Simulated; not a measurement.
# AlGaN2: energy over two strains, part 4 of 4

How does the energy of AlGaN₂ (P-4m2, No. 115; 4 atoms in the cell) change over two coordinates at once? A grid of runs gives the map.

DFT PBEsol, scalar-relativistic, plane waves, PAW. Earlier steps stand in the parts before.

### Step 13. Grid point (5.5 %, 3.0 %)

input.yaml

```yaml
crystal:
  lattice:
    - [3.2369453576, 0.0864232984, 0.0864232984]
    - [0.0864232984, 3.2369453576, 0.0864232984]
    - [0.1216279747, 0.1216279747, 4.5555205079]
  atoms:
    - { symbol: Al, position: [0.5, 0.5, 0.5] }
    - { symbol: Ga, position: [0.0, 0.0, 0.0] }
    - { symbol: "N", position: [0.5, 0.0, 0.7396108492] }
    - { symbol: "N", position: [0.0, 0.5, 0.2603891508] }
basis:
  ecutwfc: 520.0
kpoints:
  mp_grid: { grid: [8, 8, 6] }
hamiltonian:
  xc: pbesol
  pseudopotentials: { kind: paw, paw: { folder: soft_1 } }
scf:
  occupations: { method: gaussian, width: 0.05 }
output:
  forces: true
  stress: true
  eigenvalues: true
  write_density: true
  write_potential: true
  elf: true
  volumetric_format: npy
relax:
  adjacent_minimum: "off"
  f_tol: 0.01
  max_steps: 30
```

Started as:

```
> dft run input.yaml --threads 1 --pin off --max-ram 2048MiB --backend cpu --events-out ev --progress --plain --runs-dir out
```

The log of the run, shortened:

```text
Warning: <dir> the record states the generating functional pbe (its physics header spells it `PBE`), which answers neither for hamiltonian.xc's functional nor for the pbesol family's — results may be inconsistent (PPs are generated against a specific XC)
[...]
Warning: output.stress: scf.convergence.dr2_threshold = 1e-7 eV (the SCF's general default) is looser than the 4e-10 eV advised for a printed stress (1e-10 eV for each atom of the cell: 4). What an SCF threshold leaves in a stress goes as its square root, and in the free energy as the [...]
Warning: RAYON_NUM_THREADS=1 ignored (pool sized by the plan → 1); use --threads N
[...]
Pseudopotentials: kind: paw
[...]
  P = ⅓ Tr σ = -13.8565 GPa (-138.565 kbar)
--- Band table (eV; the first three rows and the last of 114) ---
  k-point 0: bands = ["-7.6706", "-6.6455", "-5.8531", "-5.8367", "-5.8063", "-5.6946", "-4.4102", "1.9543", "5.0822", "5.0868", "6.9056", "7.2600", "7.2918", "9.2657", "10.5736", "14.2243", "17.0387"]
[...]
--- Relaxed structure (4 steps of the walk, 4 accepted, 0 SCFs on fresh bases) ---
  F+E_penalty+E_count = -5028.42935955 eV   max|allowed force component| = 3.473e-3 eV/Å
  atoms:
    - { symbol: Al, position: [0.4969914634412862, 0.5030085365587138, 0.5000000000000001] }
    - { symbol: Ga, position: [-0.004310198887833799, 0.004310198887833799, -9.24621254567286e-20] }
    - { symbol: N, position: [0.5026828945319978, -0.004635840914549948, 0.7395056039148616] }
    - { symbol: N, position: [0.004635840914549971, 0.49731710546800245, 0.26049439608513847] }
```

It took 55 s on 1 thread of Arm Neoverse V2, shared host; peak memory 0.44 GiB.

Relaxation path:

```csv
step,E - E(step 1) (eV/cell),largest force component (eV/Å)
1,0.0000,0.2869
2,-0.0056,0.1941
3,-0.0111,0.0123
4,-0.0112,0.0035
```

Step 1 is the start.

Axes a, b and c in the maps are those of this run's conventional cell (a, b, c = 4.703, 4.456, 4.559 Å).

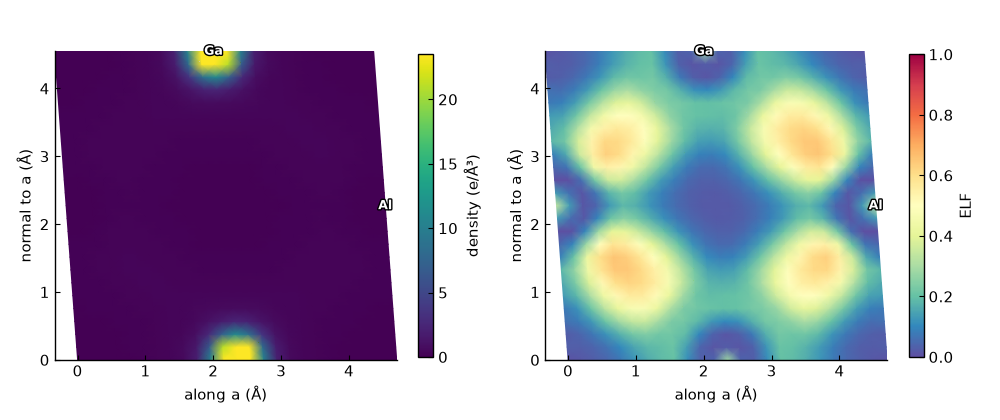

Density (left) and ELF (right) in a lattice plane of the grid's cell (edges 4.70 and 4.56 Å, at 0.496 of the third edge), which holds Al and Ga. Only atoms in the plane are labelled; the density scale stops at 23.50 e/Å³. Both are smooth fields of the valence electrons: close to the nuclei they are not physical.

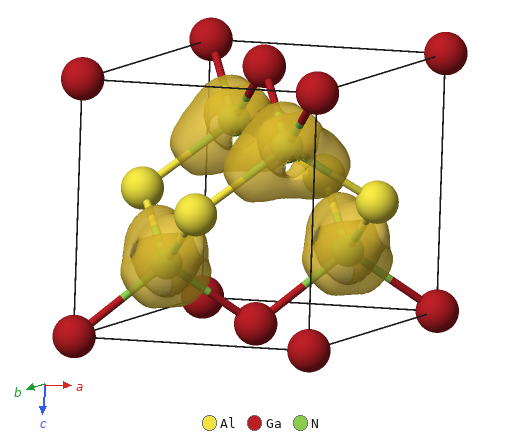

Surface of ELF = 0.78, drawn in one cell.

The highest ELF values outside the cores: 0.89 on the N–Al line, 0.7 Å from N; 0.84 on the N–Ga line, 0.7 Å from N.

On the map this point reads 82 meV/atom.

### Step 14. Grid point (−5.5 %, 3.0 %)

input.yaml, as its differences from that of step 13:

```diff
@@ -2,5 +2,5 @@
   lattice:
-    - [3.2369453576, 0.0864232984, 0.0864232984]
-    - [0.0864232984, 3.2369453576, 0.0864232984]
-    - [0.1216279747, 0.1216279747, 4.5555205079]
+    - [3.2369453576, -0.0864232984, -0.0864232984]
+    - [-0.0864232984, 3.2369453576, -0.0864232984]
+    - [-0.1216279747, -0.1216279747, 4.5555205079]
   atoms:
@@ -23,6 +23,2 @@
   eigenvalues: true
-  write_density: true
-  write_potential: true
-  elf: true
-  volumetric_format: npy
 relax:
```

Started as:

```
> dft run input.yaml --threads 1 --pin off --max-ram 2048MiB --backend cpu --events-out ev --progress --plain --runs-dir out
```

The log of the run, shortened:

```text
[...]
relax step   5: F+E_penalty+E_count = -5028.41220958 eV  Δ(F+E_penalty+E_count) = -1.524e-5 eV  max|allowed force component| = 2.323e-3 eV/Å  Δτ_max = 0.0009 Å  (6 SCF iters, accepted)
SCF converged after 6 iterations
Free energy (F): -5028.412210 eV
[...]
E sigma→0 (E₀):  -5028.412210 eV
Fermi energy:    8.363028 eV
[...]
--- Forces (eV/Å), atoms counted from 1 ---
[...]
  F+E_penalty+E_count = -5028.41220958 eV   max|allowed force component| = 2.323e-3 eV/Å
  atoms:
    - { symbol: Al, position: [0.5025365439208007, 0.49746345607919934, 0.5] }
    - { symbol: Ga, position: [0.004405276662886874, -0.0044052766628868735, -2.914644352693785e-19] }
    - { symbol: N, position: [0.49779785993285275, 0.004739680516540275, 0.7394845179934768] }
    - { symbol: N, position: [-0.004739680516540275, 0.5022021400671474, 0.2605154820065232] }
```

It took 59 s on 1 thread of Arm Neoverse V2, shared host; peak memory 0.44 GiB.

On the map this point reads 86 meV/atom.

### Step 15. Point (5.5 %, 0.0 %)

input.yaml, as its differences from that of step 14:

```diff
@@ -2,5 +2,5 @@
   lattice:
-    - [3.2369453576, -0.0864232984, -0.0864232984]
-    - [-0.0864232984, 3.2369453576, -0.0864232984]
-    - [-0.1216279747, -0.1216279747, 4.5555205079]
+    - [3.1426653957, 0.0864232984, 0.0864232984]
+    - [0.0864232984, 3.1426653957, 0.0864232984]
+    - [0.1216279747, 0.1216279747, 4.4228354446]
   atoms:
@@ -23,2 +23,6 @@
   eigenvalues: true
+  write_density: true
+  write_potential: true
+  elf: true
+  volumetric_format: npy
 relax:
```

Started as:

```
> dft run input.yaml --threads 1 --pin off --max-ram 2048MiB --backend cpu --events-out ev --progress --plain --runs-dir out
```

The log of the run, shortened:

```text
[...]
relax step   4: F+E_penalty+E_count = -5028.60720108 eV  Δ(F+E_penalty+E_count) = -8.481e-9 eV  max|allowed force component| = 7.995e-3 eV/Å  Δτ_max = 0.0000 Å  (6 SCF iters, accepted)
SCF converged after 6 iterations
Free energy (F): -5028.607201 eV
[...]
E sigma→0 (E₀):  -5028.607201 eV
Fermi energy:    9.701330 eV
[...]
--- Forces (eV/Å), atoms counted from 1 ---
[...]
--- Relaxed structure (4 steps of the walk, 4 accepted, 0 SCFs on fresh bases) ---
  F+E_penalty+E_count = -5028.60720108 eV   max|allowed force component| = 7.995e-3 eV/Å
  atoms:
    - { symbol: Al, position: [0.495591979269903, 0.504408020730097, 0.5] }
    - { symbol: Ga, position: [-0.007574014935125777, 0.007574014935125777, 3.2160720421214764e-19] }
    - { symbol: N, position: [0.5049264962688671, -0.007055539396355729, 0.7397318592746325] }
    - { symbol: N, position: [0.007055539396355734, 0.49507350373113285, 0.2602681407253676] }
```

It took 45 s on 1 thread of Arm Neoverse V2, shared host; peak memory 0.43 GiB.

On the map this point reads 38 meV/atom.

### Step 16. The map

25 points were computed. Energies in meV/atom, from the relaxed crystal:

| equal normal strain along x, y and z (%) ↓, equal engineering shear yz, xz and xy (%) → | −11.0 | −5.5 | 0.0 | 5.5 | 11.0 |
| --- | --- | --- | --- | --- | --- |
| 3.0 | 208 | 86 | 49 | 82 | 173 |
| 1.5 | 184 | 53 | 13 | 48 | 146 |
| 0.0 | 182 | 43 | 0 | 38 | 141 |
| −1.5 | 206 | 59 | 14 | 53 | 161 |
| −3.0 | 261 | 106 | 59 | 99 | 210 |

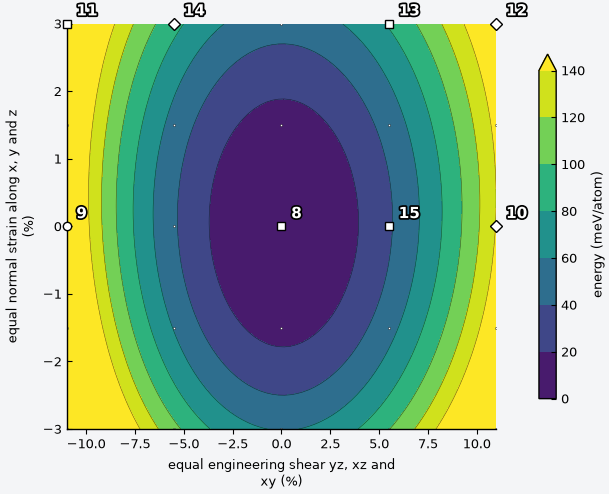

The map; numbers mark the steps of this session that print a point's run. In the figure: filled contours, dots at the grid points, one colour for all values above the top of the scale. Between grid points the surface is interpolated.

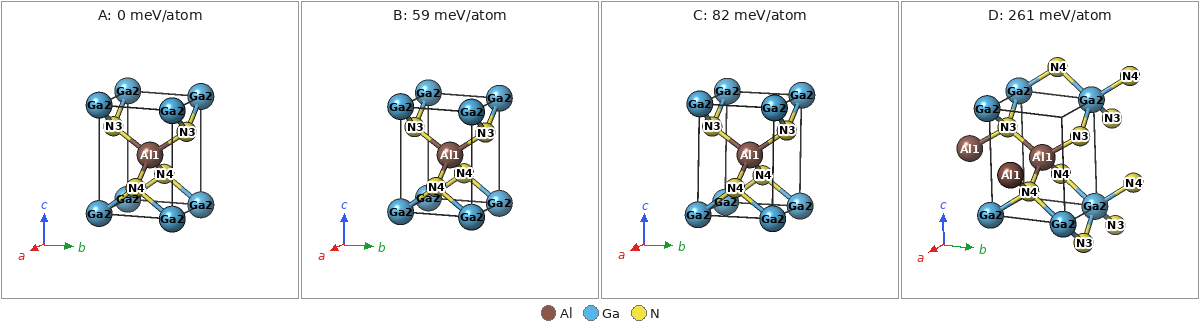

Structures on the grid, at one scale: A at (0.0 %, 0.0 %); B at (0.0 %, −3.0 %); C at (5.5 %, 3.0 %); D at (−11.0 %, −3.0 %).

On the same grid, pressure (GPa):

| equal normal strain along x, y and z (%) ↓, equal engineering shear yz, xz and xy (%) → | −11.0 | −5.5 | 0.0 | 5.5 | 11.0 |
| --- | --- | --- | --- | --- | --- |
| 3.0 | −12.2 | −13.8 | −14.4 | −13.9 | −12.4 |
| 1.5 | −6.1 | −7.5 | −7.9 | −7.6 | −6.5 |
| 0.0 | 1.6 | 0.3 | 0.0 | 0.2 | 0.9 |
| −1.5 | 11.0 | 9.9 | 9.7 | 9.8 | 10.0 |
| −3.0 | 22.4 | 21.5 | 21.4 | 21.4 | 21.0 |

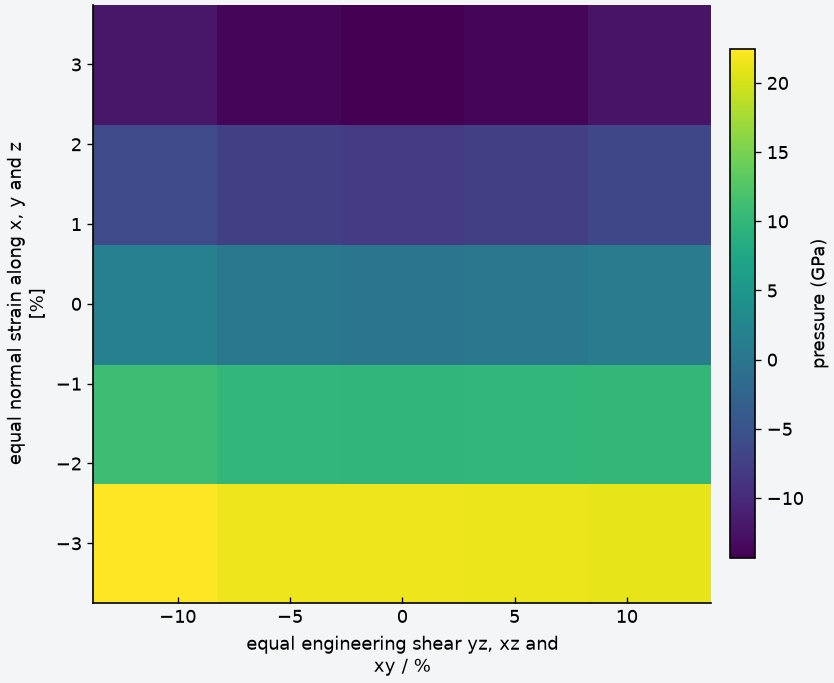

The pressure over the grid. In the figure: one coloured cell a grid point.

The band gap on the k-mesh (eV) at each point:

```tsv
equal normal strain along x, y and z (%) ↓, equal engineering shear yz, xz and xy (%) →	−11.0	−5.5	0.0	5.5	11.0
3.0	1.07	1.78	2.15	1.97	1.65
1.5	1.27	2.05	2.46	2.27	1.85
0.0	1.49	2.34	2.78	2.57	1.88
−1.5	1.73	2.63	3.11	2.70	1.77
−3.0	1.80	2.67	3.23	2.67	1.68
```

### Step 17. Summary of results

This closing draws on all 4 parts. Changes of volume or cell count from the first structure of part 1.

| quantity | value |
| --- | --- |
| relaxed cell | a = 3.143 Å, b = 3.143 Å, c = 4.423 Å, α = 90.00°, β = 90.00°, γ = 90.00° |
| space group (0.01 Å) | P-4m2 (No. 115) |
| volume | 10.92 Å³/atom |
| lowest point | (0.0 %, 0.0 %), 0 meV/atom |
| highest computed point | (−11.0 %, −3.0 %), 261 meV/atom above the lowest |
| pressure (GPa) | −14.4 at (0.0 %, 3.0 %) to 22.4 at (−11.0 %, −3.0 %); 0.0 at the lowest point |
| band gap on the k-mesh (eV) | 1.07 at (−11.0 %, 3.0 %) to 3.23 at (0.0 %, −3.0 %); 2.78 at the lowest point |
| time for all points | 19 min on 1 thread, shared host |
| step 5, run with mixing.algorithm anderson, mixing.beta 1.5, mixing.ndim 1, preconditioner none (against step 4) | refused |

The volume hardly moved (+0.1 %). The lowest computed point is at (0.0 %, 0.0 %), which is the relaxed crystal itself. No other kind of well shows on this grid. The highest computed point, (−11.0 %, −3.0 %), lies 261 meV/atom above the lowest. Round the minimum the two coordinates are nearly uncoupled. The curvatures of the interpolated surface at the minimum, over the volume, give stiffnesses of about 390 and 1700 GPa for the two patterns (per unit amplitude as drawn, so not the usual moduli); on a grid this wide they are rough.

These are semilocal Kohn-Sham gaps, which aren't the measured quantity. Such gaps usually fall short of the measured ones.
